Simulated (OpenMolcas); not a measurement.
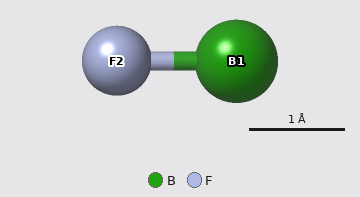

The starting structure (ball-and-stick view, seen on its broad side; atoms are numbered from 1 in the order of the input). Bond lengths as drawn: B–F 1.26 Å.

## Geometry relaxation, with input and output: BF (part 1 of 3)

System: BF (13768-60-0).
Method: PBE0/def2-SVP, RKS (OpenMolcas 26.06).

The geometry comes from this level: PBE0-D4/def2-TZVP.

The input:
```
* BF Kohn-Sham DFT

&gateway
 baslib
 $CurrDir
 coord
 2
 angstrom
 B        0.000000       0.000000      -0.009350
 F        0.000000       0.000000       1.253740
 basis
 def2-SVP
 group
 NoSym
>>> EXPORT MOLCAS_MAXITER=50
>>> Do While

&seward

&scf
 ksdft
 PBE0
 prorbitals
 0

&slapaf
>>> EndDo
>>> COPY $Project.Opt.xyz $CurrDir/final.xyz
>>> COPY $Project.slapaf.h5 $CurrDir/final.slapaf.h5

&mckinley
```

Run as:
```bash
export MOLCAS_MEM=1860
pymolcas run.inp > run.log
```

Log:
```
--- Start Module: gateway ---

                                              &GATEWAY

                       available to each process: 1.9 GB of memory, 1 thread

 Basis Set     1 Label: B.DEF2-SVP
 Basis set is read from library:.
 basistype.tbl is not found

 Basis Set     2 Label: F.DEF2-SVP
 Basis set is read from library:.
 basistype.tbl is not found

++    Symmetry information:
      ---------------------

                    Character Table for C1

                             E
                    a        1  x, y, xy, Rz, z, xz, Ry, yz, Rx, I
--

++    Basis set information:
      ----------------------

      Basis set label: B.DEF2-SVP.........

      Electronic valence basis set:
      ------------------
      Associated Effective Charge   5.000000 au
      Associated Actual Charge      5.000000 au
      Nuclear Model: Point charge

      Shell  nPrim  nBasis  Cartesian Spherical Contaminant
         s       7       3        X
         p       4       2        X
         d       1       1                 X

      Basis set label: F.DEF2-SVP.........

      Electronic valence basis set:
      ------------------
      Associated Effective Charge   9.000000 au
      Associated Actual Charge      9.000000 au
      Nuclear Model: Point charge

      Shell  nPrim  nBasis  Cartesian Spherical Contaminant
         s       7       3        X
         p       4       2        X
         d       1       1                 X
--

++    Molecular structure info:
      -------------------------

                    ************************************************
                    **** Cartesian Coordinates / bohr, angstrom ****
                    ************************************************

     Center  Label                x              y              z                     x              y              z
        1      B1               0.000000       0.000000      -0.017669              0.000000       0.000000      -0.009350
        2      F2               0.000000       0.000000       2.369225              0.000000       0.000000       1.253740
--

            Nuclear Potential Energy             18.85295147 au

--- Stop Module: gateway /rc=_RC_ALL_IS_WELL_ ---

>>> EXPORT MOLCAS_MAXITER = 50

--- Start Module: seward ---

                                              &SEWARD

                       available to each process: 1.9 GB of memory, 1 thread

               SEWARD will generate:
                  Multipole Moment integrals up to order  2
                  Kinetic Energy integrals
                  Nuclear Attraction integrals (point charge)
                  One-Electron Hamiltonian integrals
                  Velocity integrals
                  Orbital angular momentum around (  0.0000   0.0000   1.4935 )
                  Velocity quadrupole around (  0.0000   0.0000   1.4935 )
                  Two-Electron Repulsion integrals

                   Integrals are discarded if absolute value <: 1.00E-14
                   Integral cutoff threshold is set to       <: 1.00E-16

            Nuclear Potential Energy             18.85295147 au

      Basis set specifications :
      Symmetry species         a
      Basis functions           28

--- Stop Module: seward /rc=_RC_ALL_IS_WELL_ ---

--- Start Module: scf ---

                                                &SCF

                       available to each process: 1.9 GB of memory, 1 thread

 ###############################################################################
 ###     Minimized-density-differences option turned off!                    ###
 ###############################################################################
++    Input section:
      --------------

      Header of the integral files:

      Cartesian coordinates in angstrom:
      -----------------------------------------------------
      No.  Label        X            Y            Z
      -----------------------------------------------------
       1   B1         0.00000000   0.00000000  -0.00935000
       2   F2         0.00000000   0.00000000   1.25374000
      -----------------------------------------------------
      Nuclear repulsion energy =   18.85295147
--

++    Orbital specifications:
      -----------------------

      Symmetry species               1
                                     a
      Frozen orbitals                0
      Occupied orbitals              7
      Secondary orbitals            21
      Deleted orbitals               0
      Total number of orbitals      28
      Number of basis functions     28
--

      Molecular charge                           0.000

      Numerical integration parameters
      --------------------------------
      Radial quadrature type:                         MHL
      Size of radial grid:                            75
      Lebedev angular grid:                           29
      Angular grid pruned with the crowding factor:  3.00E+00
                                 and fading factor:  6.00E+00
      Screening threshold for integral computation:   1.00E-11
      Radial quadrature accuracy:                     1.00E-25
      Maximum batch size:                             128
      AO values are stored on disk
      The same grid will be used for all iterations.

      DFT functional specifications
      -----------------------------
      Using Libxc version: 6.2.2
      Please cite the following reference:
      S. Lehtola, C. Steigemann, M. J.T. Oliveira, and M. A.L. Marques.,  SoftwareX 7, 1–5 (2018) doi:10.1016/j.softx.2017.11.002

      * PBEH (PBE0)

++    Optimization specifications:
      ----------------------------

      SCF Algorithm: Conventional
      D(i)-D(i-1) density differences are used
      Number of density matrices in core                 5
      Maximum number of NDDO SCF iterations            400
      Maximum number of HF SCF iterations              400
      Threshold for SCF energy change             1.00E-09
      Threshold for density matrix                1.00E-04
      Threshold for Fock matrix                   1.50E-04
      Threshold for linear dependence             1.00E-09
      Threshold at which DIIS is turned on        1.50E-01
      Maximum depth in the DIIS procedure                5
      Maximum depth in the BFGS Hessian update          30
      Threshold at which QNR/C2DIIS is turned on  7.50E-02
      Threshold for Norm(delta) (QNR/C2DIIS)      1.00E-03
      All orbitals punched on: SCFORB
--

      Input vectors read from INPORB
      Orbital file label: *Guess orbitals

++ Convergence information
                                   PBE0       iterations: Energy and convergence statistics

Iter     Tot. PBE0       One-elec.       Two-elec.     Energy      Max Dij or  Max Fij      DNorm      TNorm      AccCon     Time
         Energy          Energy          Energy        Change      Delta Norm                                                in Sec.
   1  -124.316551773  -219.442567803    76.273064559   0.00E+00    1.99E-01*   1.56E-01*    4.80E+00   5.25E+01   None         0.
   2  -124.408016400  -218.917588256    75.656620384  -9.15E-02*   1.58E-01*   5.36E-02*    1.64E+00   5.23E+01   EDIIS        0.
   3  -124.400367883  -220.586013468    77.332694113   7.65E-03*   2.62E-02*   3.08E-02*    5.77E-01   5.29E+01   EDIIS        0.
   4  -124.426836954  -219.350672618    76.070884192  -2.65E-02*   1.01E-02*   6.91E-03*    1.32E-01   5.24E+01   c2DIIS       0.
   5  -124.427030385  -219.507712603    76.227730746  -1.93E-04*   5.04E-03*   2.87E-03*    5.68E-02   5.25E+01   QNRc2DIIS    0.
   6  -124.427045231  -219.410597424    76.130600721  -1.48E-05*   2.80E-03*   2.20E-03*    2.36E-02   5.25E+01   QNRc2DIIS    0.
   7  -124.427067825  -219.462866410    76.182847113  -2.26E-05*   1.01E-03*   7.75E-04*    8.24E-03   5.25E+01   QNRc2DIIS    0.
   8  -124.427071193  -219.458147303    76.178124639  -3.37E-06*   1.70E-05    1.14E-05     5.10E-03   5.25E+01   QNRc2DIIS    0.
   9  -124.427071194  -219.458089889    76.178067223  -5.81E-10    2.07E-06    1.10E-06     9.01E-05   5.25E+01   QNRc2DIIS    0.

       Convergence after   9 Iterations
--

 *****************************************************************************************************************************
 *                                             SCF/KS-DFT Program, Final results                                             *
 *                                                       Final Results                                                       *
 *****************************************************************************************************************************

::    Total KS-DFT energy                            -124.4270711936
      One-electron energy                            -219.4580898886
      Two-electron energy                              76.1780672232
      Nuclear repulsion energy                         18.8529514718
      Kinetic energy (interpolated)                   123.8575687887
      Virial theorem                                    1.0045980428
      Total spin, S(S+1)                                0.0000000000
      Total spin, S                                     0.0000000000
      Max non-diagonal density matrix element           0.0000024710
      Max non-diagonal Fock matrix element              0.0000002137

      No orbitals printed

++    Molecular charges:
      ------------------

      Mulliken charges per centre
      ---------------------------

                B1      F2
      Total    5.0249  8.9751

      N-E     -0.0249  0.0249

      Total electronic charge=   14.000000

      Total            charge=   -0.000000
--

++    Molecular properties:
      ---------------------

      Charge (e):
                      =   -0.0000
      Dipole Moment (debye):
      Origin of the operator (angstrom)=    0.0000    0.0000    0.7903
                   X=  1.1076E-16               Y=  7.8125E-17               Z=  1.2021E+00           Total=  1.2021E+00
      Quadrupole Moment (debye*angstrom):
      Origin of the operator (angstrom)=    0.0000    0.0000    0.7903
                  XX= -1.0479E+01              XY=  7.4581E-16              XZ= -5.6253E-16              YY= -1.0479E+01
                  YZ=  6.6153E-16              ZZ= -1.4301E+01
      In traceless form (debye*angstrom)
                  XX=  1.9109E+00              XY=  1.1187E-15              XZ= -8.4379E-16              YY=  1.9109E+00
                  YZ=  9.9229E-16              ZZ= -3.8219E+00
--

--- Stop Module: scf /rc=_RC_ALL_IS_WELL_ ---
--- Module scf spent 1 second ---

--- Start Module: slapaf ---

                                              &SLAPAF

                       available to each process: 1.9 GB of memory, 1 thread

--- Stop Module: slapaf /rc=_RC_INVOKED_OTHER_MODULE_ ---

--- Start Module: alaska ---

                                              &ALASKA

                       available to each process: 1.9 GB of memory, 1 thread

                     Threshold for contributions to the gradient: 1.000E-07

                    ********************************************
                    * Symmetry Adapted Cartesian Displacements *
                    ********************************************

           Irreducible representation : a
           Basis function(s) of irrep: x, y, xy, Rz, z, xz, Ry, yz, Rx, I

 Basis Label        Type   Center Phase
   1   B1           x         1     1
   2   B1           y         1     1
   3   B1           z         1     1
   4   F2           x         2     1
   5   F2           y         2     1
   6   F2           z         2     1

                     No automatic utilization of translational and rotational invariance of the energy is employed.

 Rotational correction to the DFT gradient is turned off due to close-to-degeneracy problems!

 DFT contribution computed for a moving grid.

 Conventional ERI gradients!

 **************************************************
 *              Molecular gradients               *
 **************************************************

  Irreducible representation: a
 ------------------------------------------------------------------------------------------
                              X                       Y                       Z
 ------------------------------------------------------------------------------------------
  B1                4.68253060863107E-16   -1.76882705879968E-15   -1.67416413756172E-04
  F2               -4.68146334711752E-16    1.75993744801824E-15    1.67416413756172E-04
 ------------------------------------------------------------------------------------------

--- Stop Module: alaska /rc=_RC_ALL_IS_WELL_ ---

--- Start Module: slapaf ---

                                              &SLAPAF

                       available to each process: 1.9 GB of memory, 1 thread

++       Slapaf input parameters:
         ------------------------

 Maximum number of iterations:                50
 Convergence test a la Schlegel.
 Convergence criterion on gradient/para.<=: 3.0E-04
 Convergence criterion on step/parameter<=: 3.0E-04
 Convergence criterion on energy change <=: 0.0E+00
 Parameters for step-restricted optimization
 Maximum step length (initial seed):       3.00E-01

 -RFO activated with parameters:
   Maximum number of data points used in RFO:      5
 Line search is performed

 -Optimization for minimum.
  Optimization method: RS-RFO.

 -Initial Hessian guessed by Hessian Model Function (HMF).
  HMF augmented with weak interactions.

 -Hessian update method: Broyden-Fletcher-Goldfarb-Shanno
  Maximum number of points in Hessian update:  5

 -Relaxation will be done on non-redundant internal coordinates, based on
  force constant weighted redundant internal coordinates.

--

 ******************************************
 * Statistics of the internal coordinates *
 ******************************************
 Translations and Rotations:         0
 Bonds                     :         1
 Angles                    :         0
 Torsions                  :         0
 Out-of-plane angles       :         0

**********************************************************************************************************************
*                                    Energy Statistics for Geometry Optimization                                     *
**********************************************************************************************************************
                       Energy     Grad      Grad              Step                 Estimated   Geom       Hessian
Iter      Energy       Change     Norm      Max    Element    Max     Element     Final Energy Update Update   Index
  1   -124.42707119  0.00000000 0.000237 -0.000167 nrc001  -0.000183  nrc001     -124.42707121 RS-RFO  None      0

       +----------------------------------+----------------------------------+
       +    Cartesian Displacements       +    Gradient in internals         +
       +  Value      Threshold Converged? +  Value      Threshold Converged? +
 +-----+----------------------------------+----------------------------------+
 + RMS + 9.1354E-05  1.2000E-03     Yes   + 2.3676E-04  3.0000E-04     Yes   +
 +-----+----------------------------------+----------------------------------+
 + Max + 9.1354E-05  1.8000E-03     Yes   + 1.6742E-04  4.5000E-04     Yes   +
 +-----+----------------------------------+----------------------------------+

 Geometry is converged in   1 iterations to a Minimum Structure

*****************************************************************************************************************
*****************************************************************************************************************

++ Geometry section

********************************************************************************
  Geometrical information of the final structure
********************************************************************************

  NOTE: on convergence the final predicted structure will be printed here.
  This is not identical to the structure printed in the head of the output.

 *********************************************************
 * Nuclear coordinates of the final structure / bohr     *
 *********************************************************
  ATOM              X               Y               Z
  B1               0.000000        0.000000       -0.017578
  F2               0.000000        0.000000        2.369134

 *********************************************************
 * Nuclear coordinates of the final structure / angstrom *
 *********************************************************
  ATOM              X               Y               Z
  B1               0.000000        0.000000       -0.009302
  F2               0.000000        0.000000        1.253692

                    ***************************************
                    *    InterNuclear Distances / bohr    *
                    ***************************************

               1 B1            2 F2
    1 B1       0.000000
    2 F2       2.386711        0.000000
```

The OpenMolcas run behind this (2 atoms in its input) took 11 s on one thread of Intel Xeon Platinum 8259CL (Skylake/Cascade Lake). The host was shared with other jobs, which can slow a run.
